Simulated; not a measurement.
# Single-point calculation of WSe2

System: WSe2 (P-3m1, 6 atoms in the cell).
Method: DFT r2SCAN, scalar-relativistic, plane waves, PAW, no spin polarisation.

The structure derives from a Materials Project entry.

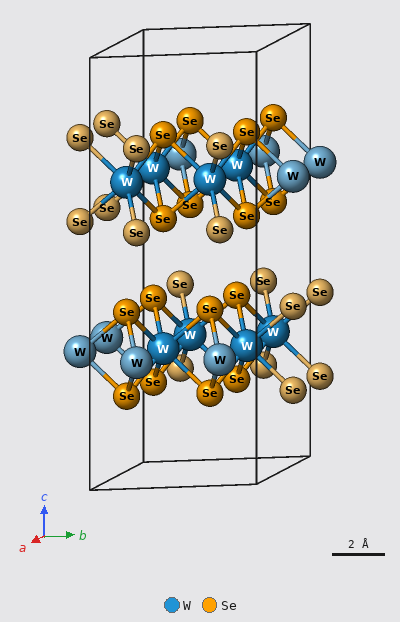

*The structure (ball-and-stick view of the 2 × 2 repeat of the cell, with the vacuum cut short, seen slightly off an axis; neighbours outside the cell are drawn fainter). An atom can appear more than once, as a periodic image.*

Near neighbours in the periodic cell (some may lie outside the picture): W has 6 Se at 2.54 Å; Se has 3 W at 2.54 Å.

Input file
```yaml
crystal:
  lattice:
    - [3.317853269, 0.0, 0.0]
    - [-1.6589266345, 2.873345217, 0.0]
    - [0.0, 0.0, 24.06851927]
  atoms:
    - { symbol: W, position: [0.66666667, 0.33333333, 0.14153752] }
    - { symbol: W, position: [0.33333333, 0.66666667, 0.85846248] }
    - { symbol: Se, position: [0.33333333, 0.66666667, 0.21059449] }
    - { symbol: Se, position: [0.66666667, 0.33333333, 0.9275621] }
    - { symbol: Se, position: [0.33333333, 0.66666667, 0.0724379] }
    - { symbol: Se, position: [0.66666667, 0.33333333, 0.78940551] }
basis:
  ecutwfc: 500
kpoints:
  mp_grid: { grid: [6, 6, 1] }
hamiltonian:
  xc: r2scan
scf:
  occupations: { method: gaussian, width: 0.1 }
output:
  forces: true
  stress: true
  eigenvalues: true
```

Hardware: 1 thread of Arm Neoverse V2, 24 GiB of memory available, shared host.

Command:
```bash
dft run input.yaml --threads 1 --pin off --max-ram 2560MiB --backend cpu --events-out ev --progress --plain --runs-dir out
```

The program's output
```
Engine: dft, aarch64-unknown-linux-gnu
Pseudopotentials: kind: paw
Pseudopotential: W, paw, valence charge 14, recommended cutoff 500 eV (meta_gga), W.paw
Pseudopotential: Se, paw, valence charge 16, recommended cutoff 500 eV (meta_gga), Se.paw
Functional definition: r2SCAN
  parameter k0 = 0.174
  parameter k1 = 0.065
  parameter a1 = 4.9479
  exchange = r2scan_x(k0 = k0, k1 = k1, a1 = a1)
  correlation = r2scan_c
Crystal: 6 atoms, lattice volume = 229.453 Å³
Basis set: ecut = 500 eV, 5739 PW (Γ), exchange–correlation on 100×100×720 points (64 copies of the dense FFT grid, shifted against one another)
Bands: 56, of which v1, the nominal top of the filled ones, is band 46 counted from 1 (45 counted from 0)
Symmetry: 12 space group operations
Space group: P-3m1 (ITA 164), of the structure as read, at distance tolerance 6.1e-5 Å
k-points: 7 of 36
Non-local potential: W, projectors of the file, l = 0: 3, l = 1: 2, l = 2: 2, l = 3: 1
Non-local potential: Se, projectors of the file, l = 0: 2, l = 1: 2, l = 2: 3, l = 3: 1
PAW form: soft (Blöchl's): semilocal exchange-correlation on the pseudo side does not see the compensation charge
PAW frozen core: W, regenerated for the run's functional (the file was generated under x = pbe(κ = 0.804, μ = 0.2195149727645171), c = pbe(β = 0.06672455060314922))
PAW frozen core: Se, regenerated for the run's functional (the file was generated under x = pbe(κ = 0.804, μ = 0.2195149727645171), c = pbe(β = 0.06672455060314922))
PAW one-centre angular grid: W, 590 points (default); XC on 160 Gauss nodes
PAW one-centre angular grid: Se, 590 points (default); XC on 160 Gauss nodes
Initial density: superposition of atomic densities (neutral atoms: chi_scale 0, normalization atom), corrected by the library's trained network
Initial wavefunctions: pseudopotential atomic-orbital guess
Functional: x = r2scan, c = r2scan; τ floored in thin density (d = 2e-4 eV/Å³)
SCF iter   1: F=—  HF=-42710.605553 eV  |F-HF|=—  |Δ(HF+E_count)|=         —  Δρ=4.21e-3  dr2=5.33e-2  dr2_τ=8.67e-2  ethr=1.77e-3  ⟨swp⟩=8.6  Hψ=1573  notcnv=0
preconditioner: auto → Resta (q_TF=auto, 2.343 Å⁻¹)  ε∞=3.5  [insulator: Δε(μ)=1.596 eV  Ē_g=9.285 eV  σ=0.100 eV  W_gap=1.00  n_scr=58 (ndim 8)  ℏωp=14.7 eV  f_vac=0.460  D(μ)=0.00/eV (n_scr^D=0)  ε∞_Penn≈3.5  vacuum switching on, ρ_ref=6.3e-3 e/Å³]
SCF iter   2: F=—  HF=-42710.720177 eV  |F-HF|=—  |Δ(HF+E_count)|=   1.15e-1  Δρ=2.75e-3  dr2=1.88e-2  dr2_τ=1.30e-3  ethr=5.80e-5  ⟨swp⟩=3.6  Hψ=996  notcnv=0  defer=20
SCF iter   3: F=—  HF=-42710.725545 eV  |F-HF|=—  |Δ(HF+E_count)|=   5.37e-3  Δρ=1.66e-3  dr2=5.65e-3  dr2_τ=2.76e-4  ethr=2.04e-5  ⟨swp⟩=2.0  Hψ=436  notcnv=0  defer=6
automatic band count: iteration 3 solves 54 bands in place of 56: the levels show a gap, and the empty bands left out lie too high to hold charge; the band table lists the bands solved (type scf.n_extra_bands for more)
SCF iter   4: F=—  HF=-42710.729001 eV  |F-HF|=—  |Δ(HF+E_count)|=   3.46e-3  Δρ=5.60e-4  dr2=5.69e-4  dr2_τ=3.88e-5  ethr=6.14e-6  ⟨swp⟩=2.0  Hψ=470  notcnv=0  defer=6
SCF iter   5: F=—  HF=-42710.729496 eV  |F-HF|=—  |Δ(HF+E_count)|=   4.95e-4  Δρ=1.43e-4  dr2=1.07e-4  dr2_τ=9.82e-6  ethr=6.18e-7  ⟨swp⟩=2.1  Hψ=541  notcnv=0  defer=6
SCF iter   6: F=—  HF=-42710.729507 eV  |F-HF|=—  |Δ(HF+E_count)|=   1.07e-5  Δρ=5.81e-5  dr2=5.52e-6  dr2_τ=5.55e-7  ethr=1.16e-7  ⟨swp⟩=2.3  Hψ=475  notcnv=0  defer=6
SCF iter   7: F=—  HF=-42710.729574 eV  |F-HF|=—  |Δ(HF+E_count)|=   6.65e-5  Δρ=1.58e-5  dr2=7.65e-7  dr2_τ=3.19e-8  ethr=6.00e-9  ⟨swp⟩=2.7  Hψ=515  notcnv=0  defer=6
SCF iter   8: F=—  HF=-42710.729576 eV  |F-HF|=—  |Δ(HF+E_count)|=   1.87e-6  Δρ=5.60e-6  dr2=1.42e-7  dr2_τ=2.47e-9  ethr=8.32e-10  ⟨swp⟩=2.9  Hψ=526  notcnv=0  defer=6
SCF iter   9: F=-42710.729576 eV  HF=-42710.729576 eV  |F-HF|=2.16e-9  |Δ(HF+E_count)|=   2.56e-7  Δρ=1.58e-6  dr2=9.16e-9  dr2_τ=4.75e-10  ethr=1.09e-10  ⟨swp⟩=8.9  Hψ=1591  notcnv=0
SCF 1 converged in 9 iterations: F = -42710.729576 eV  dr2 = 9.16e-9
  greatest PAW one-centre occupation: 1.000 electrons in one spin orbital (limit 2), on the Se atom at site 5 (counted from 0), in its partial waves of l = 2
SCF converged after 9 iterations
Free energy (F): -42710.729576 eV
Harris-Foulkes:  -42710.729576 eV  (|F-HF|=2.16e-9)
Internal energy: -42710.729576 eV  (E = F + TS)
E sigma→0 (E₀):  -42710.729576 eV
Fermi energy:    4.935642 eV
--- Per-component energies (eV) ---
  E_band       = -2534.428614
  E_kinetic    = 1379.122169
  E_local      = -82500.452470  (includes V_loc(G=0)·N_el)
  E_nonlocal   = -2376.549181
  E_hartree    = 40650.456022
  E_xc         = -892.226366
  E_vxc        = -944.302779  (∫ρ·V_xc dr)
  E_paw        = -24887.503976  (= ΣΔE_a)
  E_vpaw       = 559.068807  (= ΣTr[D̂ρ^β])
  E_aug_tail   = -0.000967  (compensation charges beyond the density's cutoff)
  E_vtau       = 47.789360  (kinetic-family band-sum trace: ∫τ·v_τ [+ j·A + Jᵃ·Aᵃ] dr)
  E_ewald      = 25924.660172
  E_core_change = -8.234979  (= ΣΔE_core)
  E_smearing   = -0.000000  (= −TS)
  E_closure    = -0.000000  (closes the sum)
  Σ components = -42710.729576   (vs F -42710.729576, Δ=0.00e0)
--- Forces (eV/Å), atoms counted from 1 ---
  atom   1  W      0.00000000    -0.00000000     0.00478368
  atom   2  W     -0.00000000     0.00000000    -0.00478368
  atom   3  Se     0.00000000     0.00000000    -0.04166564
  atom   4  Se     0.00000000    -0.00000000    -0.04413687
  atom   5  Se     0.00000000     0.00000000     0.04413687
  atom   6  Se     0.00000000    -0.00000000     0.04166564
  max |Σ_I F_I| component: 6.94e-18 eV/Å
--- Stress (GPa, compression-positive) ---
       -0.184655       0.000000      -0.000000
        0.000000      -0.184655      -0.000000
       -0.000000      -0.000000      -0.164800
  P = ⅓ Tr σ = -0.1780 GPa (-1.780 kbar)
--- Band table (eV; the first three rows and the last of 7) ---
  k-point 0: bands = ["-71.8339", "-71.8339", "-44.2905", "-44.2905", "-44.2905", "-44.2905", "-44.2874", "-44.2874", "-44.2874", "-44.2874", "-44.2585", "-44.2585", "-44.2584", "-44.2584", "-44.2532", "-44.2532", "-44.2532", "-44.2532", "-44.2440", "-44.2438", "-44.2375", "-44.2375", "-35.4582", "-35.4582", "-35.3511", "-35.3511", "-35.3511", "-35.3511", "-11.3143", "-11.2511", "-9.9820", "-9.8723", "-2.5005", "-2.1385", "1.4340", "1.5482", "1.5482", "1.5526", "1.5526", "2.3072", "2.7073", "2.7073", "2.7206", "2.7206", "3.6821", "4.1529", "7.1575", "7.1575", "7.1723", "7.1723", "7.3184", "7.3184", "7.3691", "7.3691"]
  k-point 1: bands = ["-71.8314", "-71.8314", "-44.2905", "-44.2904", "-44.2894", "-44.2893", "-44.2875", "-44.2875", "-44.2863", "-44.2863", "-44.2589", "-44.2588", "-44.2587", "-44.2586", "-44.2537", "-44.2537", "-44.2534", "-44.2534", "-44.2434", "-44.2433", "-44.2370", "-44.2370", "-35.4459", "-35.4459", "-35.4093", "-35.4093", "-35.3646", "-35.3646", "-10.9037", "-10.8417", "-9.7766", "-9.6784", "-1.9931", "-1.6356", "0.4740", "0.4910", "0.8124", "1.2046", "1.9228", "1.9345", "2.1078", "2.1262", "2.5489", "2.8522", "3.5133", "3.7002", "6.3114", "6.5707", "6.8014", "6.8623", "6.9328", "6.9835", "7.7505", "7.8027"]
  k-point 2: bands = ["-71.8263", "-71.8263", "-44.2905", "-44.2905", "-44.2875", "-44.2875", "-44.2871", "-44.2871", "-44.2840", "-44.2840", "-44.2597", "-44.2596", "-44.2590", "-44.2589", "-44.2547", "-44.2547", "-44.2537", "-44.2537", "-44.2423", "-44.2423", "-44.2358", "-44.2358", "-35.5238", "-35.5238", "-35.4212", "-35.4212", "-35.3913", "-35.3913", "-9.9212", "-9.8698", "-9.2962", "-9.2322", "-1.6312", "-1.5279", "-0.7147", "-0.4769", "-0.4126", "-0.2715", "1.2408", "1.2641", "1.9486", "2.1886", "2.6564", "2.6943", "2.8279", "2.9038", "6.2844", "6.4623", "6.5096", "6.5854", "7.4604", "7.8610", "8.4424", "8.5666"]
  k-point 6: bands = ["-71.8224", "-71.8224", "-44.2885", "-44.2885", "-44.2875", "-44.2875", "-44.2851", "-44.2851", "-44.2845", "-44.2845", "-44.2603", "-44.2602", "-44.2594", "-44.2594", "-44.2548", "-44.2548", "-44.2543", "-44.2543", "-44.2416", "-44.2416", "-44.2351", "-44.2351", "-35.5241", "-35.5241", "-35.4970", "-35.4970", "-35.4027", "-35.4027", "-8.9755", "-8.9755", "-8.8201", "-8.8201", "-1.4849", "-1.4324", "-1.3656", "-1.3656", "-0.4536", "-0.3789", "0.1279", "0.1279", "0.6798", "0.6798", "1.6472", "1.6472", "4.0513", "4.1211", "5.7271", "5.7271", "6.9650", "7.3799", "7.7676", "7.7676", "9.2367", "9.2367"]
```

Results in brief

| quantity | value |
| --- | --- |
| outcome | converged |
| space group (tolerance 0.01 Å) | P-3m1 (164) |
| electrons treated | 92 |
| free energy | −42710.7296 eV |
| Fermi energy | 4.936 eV |
| gap on the k-point mesh | 1.57 eV |
| pressure | −0.18 GPa |
| largest force (length of the vector) | 0.044 eV/Å |
| wall time | 12 s |
| peak memory | 0.95 GiB |

Spin–orbit coupling is left out, which matters for W.
